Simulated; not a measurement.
Run report: AlN, geometry relaxation (part 1 of 2)

The run: geometry relaxation of AlN (4 atoms in the cell). Method and program: DFT, LDA, plane waves, PAW, PAW set soft_1, no spin polarisation.

The structure derives from an entry of the Crystallography Open Database. Figures and captions count atoms from 1; the log counts them from 0 in places.

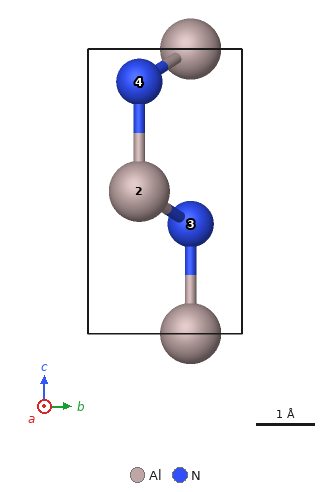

The starting structure (ball-and-stick view of the cell of the calculation, along the a axis; atoms are numbered from 1 in the order of the input). An atom can appear more than once, as a periodic image. Near neighbours in the periodic cell (some may lie outside the picture): Al has 4 N at 1.89 to 1.92 Å; N has 4 Al at 1.89 to 1.92 Å.

Key numbers

```json
{"quantity": "outcome", "value": "converged"}
{"quantity": "space group (tolerance 0.01 Å)", "value": "P6₃mc (186)"}
{"quantity": "electrons treated", "value": "16"}
{"quantity": "free energy", "value": "−1779.7127 eV"}
{"quantity": "Fermi energy", "value": "9.303 eV"}
{"quantity": "gap on the k-point mesh", "value": "4.42 eV"}
{"quantity": "pressure", "value": "0.00 GPa"}
{"quantity": "final volume", "value": "40.84 Å³"}
{"quantity": "largest force (length of the vector) at the end", "value": "under 0.001 eV/Å"}
{"quantity": "final cell", "value": "a = 3.089 Å, b = 3.089 Å, c = 4.943 Å, α = 90.00°, β = 90.00°, γ = 120.00°"}
{"quantity": "hardware", "value": "1 thread of Arm Neoverse V1, 24 GiB of memory available, shared host"}
{"quantity": "wall time", "value": "20 s"}
{"quantity": "peak memory", "value": "0.31 GiB"}
```

Settings chosen away from the usual ones: scf.algorithm set to density_mixing; scf.occupations.method set to fermi_dirac (from gaussian); scf.occupations.width set to 0.005 (from 0.02). The program warns: the PAW datasets were made with another functional.

Input
```yaml
crystal:
  lattice:
    - [3.1110021516, 0.0, 0.0]
    - [-1.5555010758, 2.6942068945, 0.0]
    - [0.0, 0.0, 4.978]
  atoms:
    - { symbol: Al, position: [0.3333333333, 0.6666666667, 0.0] }
    - { symbol: Al, position: [0.6666666667, 0.3333333333, 0.5] }
    - { symbol: "N", position: [0.3333333333, 0.6666666667, 0.385] }
    - { symbol: "N", position: [0.6666666667, 0.3333333333, 0.885] }
basis:
  ecutwfc: 420
kpoints:
  mp_grid: { grid: [9, 9, 6] }
hamiltonian:
  xc: lda
  pseudopotentials: { kind: paw, paw: { folder: soft_1 } }
scf:
  occupations: { method: fermi_dirac, width: 0.005 }
  algorithm: density_mixing
output:
  forces: true
  eigenvalues: true
  stress: true
relax:
  adjacent_minimum: "off"
  f_tol: 0.005
  max_steps: 80
  cell: { stress_tol: 0.05 }
```

Launch command:
```bash
dft run input.yaml --threads 1 --pin off --max-ram 3072MiB --backend cpu --events-out ev --progress --plain --runs-dir out
```

Output
```
Warning: [file] the record states the generating functional pbe (its physics header spells it `PBE`), which answers neither for hamiltonian.xc's functional nor for the lda family's — results may be inconsistent (PPs are generated against a specific XC)
Warning: [file] the record states the generating functional pbe (its physics header spells it `PBE`), which answers neither for hamiltonian.xc's functional nor for the lda family's — results may be inconsistent (PPs are generated against a specific XC)
Engine: dft, aarch64-unknown-linux-gnu
Pseudopotentials: kind: paw
Pseudopotential: Al, paw, valence charge 3, recommended cutoff 420 eV (normal), [file]
Pseudopotential: N, paw, valence charge 5, recommended cutoff 420 eV (normal), [file]
Functional definition: SPW92
  exchange = slater_x
  correlation = pw_c
Crystal: 4 atoms, lattice volume = 41.724 Å³
Basis set: ecut = 420 eV, 809 PW (Γ)
Bands: 12, of which v1, the nominal top of the filled ones, is band 8 counted from 1 (7 counted from 0)
Symmetry: 12 space group operations
Space group: P63mc (ITA 186), of the structure as read, at distance tolerance 3.5e-5 Å
k-points: 48 of 486 (time reversal used)
Non-local potential: Al, projectors of the file, l = 0: 2, l = 1: 2, l = 2: 1
Non-local potential: N, projectors of the file, l = 0: 2, l = 1: 2, l = 2: 1
PAW form: soft (Blöchl's): semilocal exchange-correlation on the pseudo side does not see the compensation charge
PAW frozen core: Al, regenerated for the run's functional, and the local potential with it (the file was generated under x = pbe(κ = 0.804, μ = 0.2195149727645171), c = pbe(β = 0.06672455060314922))
PAW frozen core: N, regenerated for the run's functional, and the local potential with it (the file was generated under x = pbe(κ = 0.804, μ = 0.2195149727645171), c = pbe(β = 0.06672455060314922))
PAW one-centre angular grid: Al, 110 points (default); XC on 64 Gauss nodes
PAW one-centre angular grid: N, 110 points (default); XC on 64 Gauss nodes
Initial density: superposition of atomic densities (chi_scale 0.1, normalization cell, long waves kept (reshape's long-wave potential 0.00 eV rms))
Initial wavefunctions: pseudopotential atomic-orbital guess
Functional: x = slater, c = lda
SCF iter   1: F=—  HF=-1782.656774 eV  |F-HF|=—  |Δ(HF+E_count)|=         —  Δρ=1.34e-1  dr2=9.10e0  ethr=3.10e-3  ⟨swp⟩=5.7  Hψ=3655  notcnv=0
preconditioner: auto → none  [insulator: Δε(μ)=5.549 eV  Ē_g=14.179 eV  σ=0.005 eV  W_gap=1.00  n_scr=2 (ndim 8)  ℏωp=23.0 eV  f_vac=0.000  D(μ)=0.00/eV (n_scr^D=0)  ε∞_Penn≈3.6]
SCF iter   2: F=—  HF=-1779.833947 eV  |F-HF|=—  |Δ(HF+E_count)|=    2.82e0  Δρ=3.45e-2  dr2=3.37e-1  ethr=3.10e-3  ⟨swp⟩=2.9  Hψ=1692  notcnv=0
SCF iter   3: F=—  HF=-1779.713172 eV  |F-HF|=—  |Δ(HF+E_count)|=   1.21e-1  Δρ=1.28e-2  dr2=4.02e-2  ethr=2.11e-3  ⟨swp⟩=1.0  Hψ=664  notcnv=0
SCF iter   4: F=—  HF=-1779.697573 eV  |F-HF|=—  |Δ(HF+E_count)|=   1.56e-2  Δρ=4.61e-4  dr2=6.41e-5  ethr=2.51e-4  ⟨swp⟩=2.0  Hψ=765  notcnv=0
SCF iter   5: F=—  HF=-1779.697570 eV  |F-HF|=—  |Δ(HF+E_count)|=   2.76e-6  Δρ=4.45e-5  dr2=5.29e-7  ethr=4.01e-7  ⟨swp⟩=2.0  Hψ=928  notcnv=0
SCF iter   6: F=-1779.697570 eV  HF=-1779.697570 eV  |F-HF|=1.08e-9  |Δ(HF+E_count)|=   8.42e-8  Δρ=7.42e-6  dr2=8.00e-9  ethr=6.25e-10  ⟨swp⟩=5.0  Hψ=2942  notcnv=0
SCF 1 converged in 6 iterations: F = -1779.697570 eV  dr2 = 8.00e-9
  greatest PAW one-centre occupation: 0.781 electrons in one spin orbital (limit 2), on the N atom at site 3 (counted from 0), in its partial waves of l = 0
relax step   1: F+E_penalty+E_count = -1779.69757017 eV  Δ(F+E_penalty+E_count) = +0.000e0 eV  max|allowed force component| = 1.834e-1 eV/Å  Δτ_max = 0.0000 Å  P = -4.374 GPa  Ω = 41.724 Å³  (6 SCF iters, dr2 threshold 1.00e-7 eV, accepted)
Crystal: 4 atoms, lattice volume = 41.276 Å³
Basis set: ecut = 420 eV, 785 PW (Γ)
Initial density: handed on by an earlier stage of this run
Initial wavefunctions: those handed on with the density
iter 1 solved again at ethr=1.94e-5 eV; its pass at ethr=3.10e-3 eV (dr2=3.10e-3 eV) is discarded
SCF iter   1: F=—  HF=-1779.710130 eV  |F-HF|=—  |Δ(HF+E_count)|=         —  Δρ=2.59e-3  dr2=3.15e-3  ethr=1.94e-5  ⟨swp⟩=1.1  Hψ=3624  notcnv=0
preconditioner: auto → none  [insulator: Δε(μ)=4.310 eV  Ē_g=13.082 eV  σ=0.005 eV  W_gap=1.00  n_scr=2 (ndim 8)  ℏωp=23.1 eV  f_vac=0.000  D(μ)=0.00/eV (n_scr^D=0)  ε∞_Penn≈4.1]
SCF iter   2: F=—  HF=-1779.709154 eV  |F-HF|=—  |Δ(HF+E_count)|=   9.76e-4  Δρ=4.24e-4  dr2=7.35e-5  ethr=1.94e-5  ⟨swp⟩=2.1  Hψ=1043  notcnv=0
SCF iter   3: F=—  HF=-1779.709121 eV  |F-HF|=—  |Δ(HF+E_count)|=   3.23e-5  Δρ=1.56e-4  dr2=6.91e-6  ethr=4.59e-7  ⟨swp⟩=1.9  Hψ=836  notcnv=0
iter 4 did not close the SCF: its close was put off for the readings that it lacked (scf_convergence_deferred on its scf_iter line)
SCF iter   4: F=-1779.709117 eV  HF=-1779.709117 eV  |F-HF|=8.19e-9  |Δ(HF+E_count)|=   3.97e-6  Δρ=9.69e-6  dr2=2.17e-8  ethr=4.32e-8  ⟨swp⟩=2.0  Hψ=874  notcnv=0
iter 5 did not close the SCF: its close was put off for the readings that it lacked (scf_convergence_deferred on its scf_iter line)
SCF iter   5: F=-1779.709117 eV  HF=-1779.709117 eV  |F-HF|=6.93e-11  |Δ(HF+E_count)|=   3.22e-9  Δρ=1.63e-6  dr2=5.87e-10  ethr=1.36e-10  ⟨swp⟩=2.6  Hψ=977  notcnv=0
SCF iter   6: F=-1779.709117 eV  HF=-1779.709117 eV  |F-HF|=1.59e-12  |Δ(HF+E_count)|=  2.50e-12  Δρ=1.27e-7  dr2=3.58e-12  ethr=3.67e-12  ⟨swp⟩=1.0  Hψ=1676  notcnv=0
SCF 2 converged in 6 iterations: F = -1779.709117 eV  dr2 = 3.58e-12
  greatest PAW one-centre occupation: 0.782 electrons in one spin orbital (limit 2), on the N atom at site 3 (counted from 0), in its partial waves of l = 0
relax step   2: F+E_penalty+E_count = -1779.70911733 eV  Δ(F+E_penalty+E_count) = -1.155e-2 eV  max|allowed force component| = 1.368e-1 eV/Å  Δτ_max = 0.0021 Å  P = -2.182 GPa  Ω = 41.276 Å³  energy of the carried Pulay correction = +1.043e-3 eV  (6 SCF iters, dr2 threshold 4.00e-7 eV, accepted)
Crystal: 4 atoms, lattice volume = 40.876 Å³
iter 1 solved again at ethr=2.01e-5 eV; its pass at ethr=3.10e-3 eV (dr2=3.21e-3 eV) is discarded
SCF iter   1: F=—  HF=-1779.715538 eV  |F-HF|=—  |Δ(HF+E_count)|=         —  Δρ=2.71e-3  dr2=3.30e-3  ethr=2.01e-5  ⟨swp⟩=1.0  Hψ=3650  notcnv=0
preconditioner: auto → none  [insulator: Δε(μ)=4.439 eV  Ē_g=13.154 eV  σ=0.005 eV  W_gap=1.00  n_scr=2 (ndim 8)  ℏωp=23.2 eV  f_vac=0.000  D(μ)=0.00/eV (n_scr^D=0)  ε∞_Penn≈4.1]
SCF iter   2: F=—  HF=-1779.714443 eV  |F-HF|=—  |Δ(HF+E_count)|=   1.09e-3  Δρ=5.63e-4  dr2=1.14e-4  ethr=2.01e-5  ⟨swp⟩=2.2  Hψ=1047  notcnv=0
SCF iter   3: F=—  HF=-1779.714397 eV  |F-HF|=—  |Δ(HF+E_count)|=   4.63e-5  Δρ=1.75e-4  dr2=7.43e-6  ethr=7.10e-7  ⟨swp⟩=2.0  Hψ=909  notcnv=0
iter 4 did not close the SCF: its close was put off for the readings that it lacked (scf_convergence_deferred on its scf_iter line)
SCF iter   4: F=-1779.714394 eV  HF=-1779.714394 eV  |F-HF|=3.16e-8  |Δ(HF+E_count)|=   3.15e-6  Δρ=1.87e-5  dr2=7.19e-8  ethr=4.64e-8  ⟨swp⟩=1.9  Hψ=852  notcnv=0
iter 5 did not close the SCF: its close was put off for the readings that it lacked (scf_convergence_deferred on its scf_iter line)
SCF iter   5: F=-1779.714394 eV  HF=-1779.714394 eV  |F-HF|=1.33e-10  |Δ(HF+E_count)|=   1.67e-8  Δρ=2.89e-6  dr2=1.48e-9  ethr=4.49e-10  ⟨swp⟩=2.8  Hψ=958  notcnv=0
SCF iter   6: F=-1779.714394 eV  HF=-1779.714394 eV  |F-HF|=2.27e-13  |Δ(HF+E_count)|=  3.62e-11  Δρ=1.53e-7  dr2=4.69e-12  ethr=9.28e-12  ⟨swp⟩=1.0  Hψ=1666  notcnv=0
SCF 3 converged in 6 iterations: F = -1779.714394 eV  dr2 = 4.69e-12
  greatest PAW one-centre occupation: 0.783 electrons in one spin orbital (limit 2), on the N atom at site 3 (counted from 0), in its partial waves of l = 0
relax step   3: F+E_penalty+E_count = -1779.71439398 eV  Δ(F+E_penalty+E_count) = -5.277e-3 eV  max|allowed force component| = 2.711e-2 eV/Å  Δτ_max = 0.0064 Å  P = -0.106 GPa  Ω = 40.876 Å³  energy of the carried Pulay correction = +1.984e-3 eV  (6 SCF iters, dr2 threshold 4.00e-7 eV, accepted)
Crystal: 4 atoms, lattice volume = 40.856 Å³
iter 1 solved again at ethr=1.49e-7 eV; its pass at ethr=3.10e-3 eV (dr2=2.39e-5 eV) is discarded
SCF iter   1: F=—  HF=-1779.714517 eV  |F-HF|=—  |Δ(HF+E_count)|=         —  Δρ=2.54e-4  dr2=2.57e-5  ethr=1.49e-7  ⟨swp⟩=1.9  Hψ=3552  notcnv=0
preconditioner: auto → none  [insulator: Δε(μ)=4.412 eV  Ē_g=13.142 eV  σ=0.005 eV  W_gap=1.00  n_scr=2 (ndim 8)  ℏωp=23.2 eV  f_vac=0.000  D(μ)=0.00/eV (n_scr^D=0)  ε∞_Penn≈4.1]
SCF iter   2: F=—  HF=-1779.714507 eV  |F-HF|=—  |Δ(HF+E_count)|=   1.00e-5  Δρ=7.39e-5  dr2=1.70e-6  ethr=1.49e-7  ⟨swp⟩=2.7  Hψ=937  notcnv=0
iter 3 did not close the SCF: its close was put off for the readings that it lacked (scf_convergence_deferred on its scf_iter line)
SCF iter   3: F=-1779.714506 eV  HF=-1779.714506 eV  |F-HF|=1.18e-8  |Δ(HF+E_count)|=   6.18e-7  Δρ=1.62e-5  dr2=4.68e-8  ethr=1.06e-8  ⟨swp⟩=2.5  Hψ=934  notcnv=0
iter 4 did not close the SCF: its close was put off for the readings that it lacked (scf_convergence_deferred on its scf_iter line)
SCF iter   4: F=-1779.714506 eV  HF=-1779.714506 eV  |F-HF|=7.31e-10  |Δ(HF+E_count)|=   7.42e-9  Δρ=2.56e-6  dr2=1.50e-9  ethr=2.92e-10  ⟨swp⟩=2.0  Hψ=958  notcnv=0
iter 5 did not close the SCF: its close was put off for the readings that it lacked (scf_convergence_deferred on its scf_iter line)
SCF iter   5: F=-1779.714506 eV  HF=-1779.714506 eV  |F-HF|=1.36e-12  |Δ(HF+E_count)|=  2.09e-10  Δρ=3.47e-7  dr2=1.78e-11  ethr=9.37e-12  ⟨swp⟩=2.1  Hψ=859  notcnv=0
SCF iter   6: F=-1779.714506 eV  HF=-1779.714506 eV  |F-HF|=6.82e-13  |Δ(HF+E_count)|=  3.41e-12  Δρ=3.11e-8  dr2=1.35e-13  ethr=1.00e-12  ⟨swp⟩=1.0  Hψ=1344  notcnv=0
SCF 4 converged in 6 iterations: F = -1779.714506 eV  dr2 = 1.35e-13
relax step   4: F+E_penalty+E_count = -1779.71450625 eV  Δ(F+E_penalty+E_count) = -1.123e-4 eV  max|allowed force component| = 2.121e-4 eV/Å  Δτ_max = 0.0010 Å  P = -0.004 GPa  Ω = 40.856 Å³  energy of the carried Pulay correction = +2.032e-3 eV  (6 SCF iters, dr2 threshold 1.25e-7 eV, accepted)
Initial wavefunctions: pseudopotential atomic-orbital guess (no wavefunctions were taken with the density)
iter 1 solved again at ethr=1.14e-8 eV; its pass at ethr=3.10e-3 eV (dr2=1.83e-6 eV) is discarded
SCF iter   1: F=—  HF=-1779.712736 eV  |F-HF|=—  |Δ(HF+E_count)|=         —  Δρ=1.04e-4  dr2=6.06e-7  ethr=1.14e-8  ⟨swp⟩=3.0  Hψ=5668  notcnv=0
preconditioner: auto → none  [insulator: Δε(μ)=4.412 eV  Ē_g=13.141 eV  σ=0.005 eV  W_gap=1.00  n_scr=2 (ndim 8)  ℏωp=23.2 eV  f_vac=0.000  D(μ)=0.00/eV (n_scr^D=0)  ε∞_Penn≈4.1]
SCF iter   2: F=—  HF=-1779.712736 eV  |F-HF|=—  |Δ(HF+E_count)|=   1.18e-7  Δρ=4.92e-5  dr2=1.18e-7  ethr=3.79e-9  ⟨swp⟩=2.2  Hψ=954  notcnv=0
SCF iter   3: F=—  HF=-1779.712736 eV  |F-HF|=—  |Δ(HF+E_count)|=   7.89e-8  Δρ=7.93e-6  dr2=4.80e-9  ethr=7.36e-10  ⟨swp⟩=1.1  Hψ=591  notcnv=0
SCF iter   4: F=—  HF=-1779.712736 eV  |F-HF|=—  |Δ(HF+E_count)|=   1.59e-9  Δρ=6.25e-7  dr2=4.90e-11  ethr=3.00e-11  ⟨swp⟩=2.1  Hψ=864  notcnv=0
iter 5 did not close the SCF: its close was put off for the readings that it lacked (scf_convergence_deferred on its scf_iter line)
SCF iter   5: F=-1779.712736 eV  HF=-1779.712736 eV  |F-HF|=4.55e-13  |Δ(HF+E_count)|=  5.91e-12  Δρ=3.24e-8  dr2=4.55e-13  ethr=1.00e-12  ⟨swp⟩=1.0  Hψ=576  notcnv=0
SCF iter   6: F=-1779.712736 eV  HF=-1779.712736 eV  |F-HF|=4.55e-13  |Δ(HF+E_count)|=  2.27e-13  Δρ=6.63e-9  dr2=1.58e-14  ethr=1.00e-12  ⟨swp⟩=2.0  Hψ=1565  notcnv=0
SCF 5 converged in 6 iterations: F = -1779.712736 eV  dr2 = 1.58e-14
relax step   5: F+E_penalty+E_count = -1779.71273595 eV  Δ(F+E_penalty+E_count) = +1.770e-3 eV  max|allowed force component| = 2.756e-4 eV/Å  Δτ_max = 0.0000 Å  P = -0.091 GPa  Ω = 40.856 Å³  stress off target by 9.61e-2 GPa  SCF on the basis re-selected at this cell (its energy is not comparable with the rows above)  (6 SCF iters)
basis re-selected at this cell: Δ(F+E_penalty+E_count) = +1.770e-3 eV, ΔP = -0.087 GPa vs the last step (what re-selecting the basis moved, of the pressure what is left beyond the Pulay correction that the steps carried, after the strain that the cell walked since its last selection, with what the two solves' SCF thresholds leave and, on support functions, any second-order correction that the steps lacked; it is no measure of the basis error at this ecutwfc). This SCF's stress stands 9.61e-2 GPa from its target on what of the cell is left free (relax.cell.stress_tol is 5.00e-2 GPa) and its largest allowed force component is 2.76e-4 eV/Å (relax.f_tol is 5.00e-3 eV/Å): not within both, so this SCF does not close the relaxation
```
